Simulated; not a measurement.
# The vacancy V_Al in AlN (F-43m) at charge 0, part 2 of 2

How does the lattice of AlN (F-43m) respond to V_Al at charge 0, and which states lie at the filling edge? The model is a cell of 54 host atoms with 1 Al taken out.

Plane-wave PAW DFT, r2SCAN; relaxation and single points of a defect supercell.

So far: The starting structure; Geometry, r2SCAN.

## 3. Levels and charges at this geometry

Level of this step: plane-wave PAW DFT, r2SCAN; single point of a neutral defect supercell on the structure relaxed with r2SCAN; PAW set soft_1.

Defect states can disperse in a cell of this size, so the energy is taken again at a 2×2×2 shifted mesh, on the relaxed structure. This run also reports how far each state near the gap is spread, and the spin density at the nuclei.

The sampling is now a 2×2×2 shifted mesh.

File q0_M3.point/input.yaml:

```yaml
crystal:
  checkpoint: "../q0_M3.relax.run"
  host: checkpoint
basis:
  ecutwfc: 500
  xc_grid: 2
hamiltonian:
  xc: r2scan
  pseudopotentials: { kind: paw, paw: { folder: soft_1 } }
kpoints:
  mp_grid: { grid: [2, 2, 2], shift: [0.5, 0.5, 0.5] }
magnetization:
  spin_polarized: true
  initial_magnetization: 3
  spin_locking: { lock_magnetization: hard }
scf:
  occupations: { method: fermi_dirac, width: 0.01 }
  max_iter: 60
output:
  forces: true
  eigenvalues: true
  charged_corrections:
    epsilon: 4.64
    static_epsilon: 8.51
    defect_position: [0.333333, 0.666667, 0.666667]
  eigenstates: { localisation: true }
  populations: true
  efg: {}
checkpoint:
  read: "../q0_M3.relax.run"
  write: "../q0_M3.point.run"
  compress: false
  write_wavefunctions: false
  write_every: 100000
```

On the command line:

```console
$ dft run input.yaml --threads 8 --pin off --max-ram 15073MiB --backend cpu --events-out ev --progress --plain --runs-dir out
```

Numbers of over 12 decimals in the logs are rounded to 6 here.

Log:

```text
[...]
crystal.checkpoint: the structure is that of <dir>, a `relax` run, at its step 7: its result, under r2scan at a charge of 0 e; 53 atoms read, 0 with a starting moment; crystal.structure_sha256 for this input is
[...]
Crystal: 53 atoms, lattice volume = 513.928 Å³
Basis set: ecut = 500 eV, 13107 PW (Γ), exchange–correlation on 144×144×144 points (8 copies of the dense FFT grid, shifted against one another)
Bands: 161, of which v1, the nominal top of the filled ones, is band 107 counted from 1 (106 counted from 0)
Symmetry: 1 space group operations
[...]
k-points: 4 of 8 (time reversal used)
[...]
Stability of the state it starts from, as read at its close in the collinear treatment: not read, because the mixer in use, unlike msr1, does not test its closes by its own steps (another_mixer); its run was given moments
Starting moments: Σ|m| = 3 μB on 53 of 53 sites; this step starts from the density that it was given
[...]
SCF iter  10: F=-24514.528876 eV  HF=-24514.528876 eV  |F-HF|=1.27e-8  |Δ(HF+E_count)|=   3.90e-7  Δρ=2.39e-6 (↑2.00e-6 ↓2.39e-6)  dr2=6.40e-8  dr2_τ=1.17e-9  dr2_m=3.19e-9  M=3.000 μB ∫|m|=3.288 μB  ethr=4.69e-11  ⟨swp⟩=17.5  Hψ=8517  notcnv=0
SCF 1 converged in 10 iterations: F = -24514.528876 eV  dr2 = 6.40e-8
[...]
this state was not tested for a lower state beside it, because the mixer in use, unlike msr1, does not test its closes by its own steps (another_mixer; see scf.mixing.algorithm and scf.lower_state_search)
SCF converged after 10 iterations
Magnetization: 3.0000 μB (108.0000 up, 105.0000 down)
Absolute magnetization: 3.2936 μB (∫|ρ↑−ρ↓|, with the PAW one-centre terms)
[...]
Per-site moments (μB) at R_I (Å): [(2.611612459701177e-5, 0.756311), (-8.95126003757971e-5, 0.756215), (2.1834461667282445e-5, 0.756195), [... 50 left out ...]
Free energy (F): -24514.528876 eV
[...]
Internal energy: -24514.528876 eV  (E = F + TS)
E sigma→0 (E₀):  -24514.528876 eV
Fermi energy:    8.078402 (↑ 9.607092, ↓ 8.078402) eV
[...]
--- Forces (eV/Å), atoms counted from 1 ---
  atom   1  Al     0.03912067     0.04806861     0.04891727
  atom   2  N     -0.04482679    -0.04906381    -0.04919704
  [... 15 atoms left out ...]
  atom  18  N     -0.14838423     0.04509699     0.04474655
  [... 2 atoms left out ...]
  atom  21  Al     0.01998944    -0.01919972     0.13610983
  [... 3 atoms left out ...]
  atom  25  Al     0.01887236     0.13798140    -0.02032605
  [... 3 atoms left out ...]
  atom  29  Al     0.02182460    -0.02954767     0.02060423
  atom  30  N      0.04428426    -0.14910332     0.04628803
  [... 2 atoms left out ...]
  atom  33  Al     0.02320923     0.01955013    -0.03053979
  atom  34  N      0.04503081     0.04453757    -0.14892580
  atom  35  N     -0.15832185    -0.15813139    -0.15602378
  [... 10 atoms left out ...]
  atom  46  Al    -0.02054065     0.13579209     0.01710382
  [... 3 atoms left out ...]
  atom  50  Al    -0.01995045     0.01989127     0.13708751
  [... 3 atoms left out ...]
  max |Σ_I F_I| component: 1.24e-2 eV/Å
--- PAW observables at the nuclei: V_zz in 10²¹ V/m², potentials from the cell's mean, atoms counted from 1 ---
  [... 34 lines on atoms farther from the defect left out ...]
  atom  18  N  V_zz =    +8.557837   η = 0.0019   by run symmetry: allowed
            electrostatic potential = -517.169783 V   contact ρ = 1413.215050 e/Å³   contact ρ_s (e/Å³): all electrons +0.976740, valence +1.679662
  [... 4 lines on atoms farther from the defect left out ...]
  atom  21  Al V_zz =    +0.823438   η = 0.5057   by run symmetry: allowed
[...]
atom  25  Al V_zz =    +0.826139   η = 0.5057   by run symmetry: allowed
[...]
atom  29  Al V_zz =    +0.782342   η = 0.3071   by run symmetry: allowed
[...]
atom  30  N  V_zz =    +8.552404   η = 0.0020   by run symmetry: allowed
[...]
atom  33  Al V_zz =    +0.782076   η = 0.3066   by run symmetry: allowed
[...]
atom  34  N  V_zz =    +8.549960   η = 0.0021   by run symmetry: allowed
[...]
atom  35  N  V_zz =    +8.490499   η = 0.0001   by run symmetry: allowed
[...]
atom  46  Al V_zz =    +0.827490   η = 0.5033   by run symmetry: allowed
[...]
atom  50  Al V_zz =    +0.825481   η = 0.5076   by run symmetry: allowed
[...]
--- Band table (eV; the first three rows and the last of 8) ---
[...]
[... further k-points left out ...]
--- Löwdin populations: 53 sites ---
  site symbol       q [e]    m [muB]
     0     Al      1.8447     0.0002
     1      N      6.0832    -0.0001
  [... 15 atoms left out ...]
    17      N      5.8151     0.7062
  [... 2 atoms left out ...]
    20     Al      1.8507    -0.0157
  [... 3 atoms left out ...]
    24     Al      1.8507    -0.0157
  [... 3 atoms left out ...]
    28     Al      1.8509    -0.0165
    29      N      5.8153     0.7057
  [... 2 atoms left out ...]
    32     Al      1.8509    -0.0165
    33      N      5.8154     0.7055
    34      N      5.8142     0.7137
  [... 10 atoms left out ...]
    45     Al      1.8507    -0.0157
  [... 3 atoms left out ...]
    49     Al      1.8507    -0.0157
  [... 3 atoms left out ...]
  spilling = 0.008192 (of n_electrons = 213.000000)
```

Wall time 1.7 min (8 threads of Arm Neoverse N1, shared host); peak memory 4.2 GiB; 12 min of CPU time.

Under r2SCAN at a 2×2×2 shifted mesh the largest force component on this structure is 0.16 eV/Å, so it isn't at rest in these settings.

From eigenstates.tsv, first k-point; energies on the run's zero. The participation number counts the atoms that a state is spread over, of 53; bands count from 0.

```csv
spin,band,energy (eV),occupation,participation,largest share on,share
down,99,6.981,1.00,26.5,N41,0.07
down,100,7.041,1.00,25.7,N35,0.09
down,101,7.041,1.00,25.7,N35,0.09
down,102,7.065,1.00,8.8,N30,0.18
down,103,7.195,1.00,31.8,N35,0.05
down,104,7.195,1.00,31.8,N35,0.05
down,105,9.071,0.00,2.8,N35,0.58
down,106,9.299,0.00,3.7,N34,0.43
down,107,9.300,0.00,3.7,N18,0.46
down,108,12.759,0.00,48.2,Al36,0.03
down,109,12.795,0.00,48.0,Al9,0.03
up,102,6.932,1.00,27.0,N12,0.06
up,103,6.949,1.00,7.3,N35,0.33
up,104,7.050,1.00,23.6,N18,0.11
up,105,7.050,1.00,23.6,N34,0.11
up,106,7.262,1.00,18.9,N34,0.12
up,107,7.262,1.00,18.9,N18,0.14
up,108,12.711,0.00,48.3,Al9,0.03
up,109,12.779,0.00,48.0,Al9,0.03
up,110,12.779,0.00,48.0,Al9,0.03
up,111,13.521,0.00,51.2,Al17,0.02
up,112,13.611,0.00,50.7,Al11,0.03
```

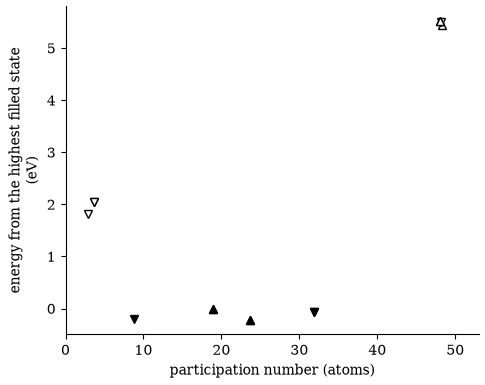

States next to the filling edge at the first k-point: energy against spread. Filled marks are occupied, open marks empty; triangles up and down are the spins.

Under r2SCAN at the first k-point of a 2×2×2 shifted mesh, the highest filled state is spin up, spread over 19 of 53 atoms, and the lowest empty one, 1.81 eV above it, is spin down, spread over 3 of 53 atoms.

Löwdin populations of the atoms near the centre, and their excess over far atoms of the same element, which can also hold differences between inequivalent host sites (the log counts sites from 0):

```
atom  distance from the centre (Å)  electrons  excess
 N34                          1.94      5.815  -0.260
 N30                          1.94      5.815  -0.260
 N18                          1.96      5.815  -0.260
 N35                          1.98      5.814  -0.261
Al46                          2.98      1.851   0.002
Al50                          2.98      1.851   0.002
Al33                          2.99      1.851   0.003
Al29                          2.99      1.851   0.003
```

The largest moments in the atoms' spheres: N35 0.48, N18 0.47, N30 0.47, N34 0.47, N53 0.05, N24 0.05 μB.

Isotropic hyperfine couplings from the contact spin densities (Fermi contact term with core polarisation, no dipolar part), the largest:

| atom | isotope | distance from the centre (Å) | contact spin density (e/Å³) | A (MHz) |
| --- | --- | --- | --- | --- |
| N34 | 14N | 1.94 | 0.978 | 15.6 |
| N30 | 14N | 1.94 | 0.977 | 15.6 |
| N18 | 14N | 1.96 | 0.977 | 15.6 |
| N35 | 14N | 1.98 | 0.929 | 14.8 |
| Al23 | 27Al | 3.00 | -0.122 | -7.1 |
| Al31 | 27Al | 3.01 | -0.122 | -7.1 |
| Al52 | 27Al | 3.00 | -0.122 | -7.0 |
| Al17 | 27Al | 3.00 | -0.116 | -6.7 |
| Al29 | 27Al | 2.99 | -0.116 | -6.7 |
| Al33 | 27Al | 2.99 | -0.116 | -6.7 |

From the caveats of place-levels on the r2SCAN run of this state at a 2×2×2 shifted mesh, each cut to its opening words:

- charge 0 (3 μB): flagged: stability check not made

## 4. Outcome

- charge: 0
- total moment: 3.00 μB, locked in the input
- energy gained in the first finished relaxation of this state as set up: 2.03 eV, from the randomly displaced start
- largest displacement from the ideal sites: 0.14 Å
- atoms nearest to the centre: N 1.94, N 1.94, N 1.96, N 1.98, Al 2.98, Al 2.98, Al 2.99, Al 2.99, Al 2.99, Al 2.99, Al 3.00, Al 3.00, Al 3.00, Al 3.00 Å
- highest filled state at the first k-point: spin up, spread over 19 of 53 atoms
- lowest empty state at the first k-point: 1.81 eV above it, spin down, spread over 3 of 53 atoms
- largest moment in an atom's sphere: 0.48 μB on N35; 3 others come within a tenth of that

At charge 0 the cell relaxes by 2.03 eV from its start (a figure that depends in part on that start) in its first finished relaxation; after the last one (r2SCAN) atoms stand up to 0.14 Å from the ideal sites; at the first k-point the highest filled state is spread over 19 of 53 atoms and the lowest empty one lies 1.81 eV above it. place-levels (r2SCAN) holds charge 0 at 3 μB (lowest) and 1 μB (0.15 eV over the lowest), and puts (+1/0) at 0.25 eV and (0/−1) at 1.68 eV above the valence top, with a gap of 3.99 eV. The energy fell by 2.033 eV from the randomly displaced start; against the sites as typed, N35 ends farthest off, by 0.14 Å, once the mean shift is taken out. Keep in mind: the images are only 9.0 Å apart; r2SCAN makes the gap too small and tends to spread out bound carriers; force components of up to 0.16 eV/Å remain in a run at the final settings.

[Logs are printed without paths, hosts, clocks, repeated set-up lines and the standing remarks that a program may print on its own settings, such as how far it seeks lower states.]

[Hosts, paths, dates, database ids (printed as entryN), source tags and the programs' standing remarks are cut or masked in the printed files.]

[A defect's name tells the site on which it was built; relaxed atoms can leave that site.]

[For some hosts the program warned that the k-mesh of the response run may be too coarse for force constants and the static dielectric constant; such warnings are not shown here.]
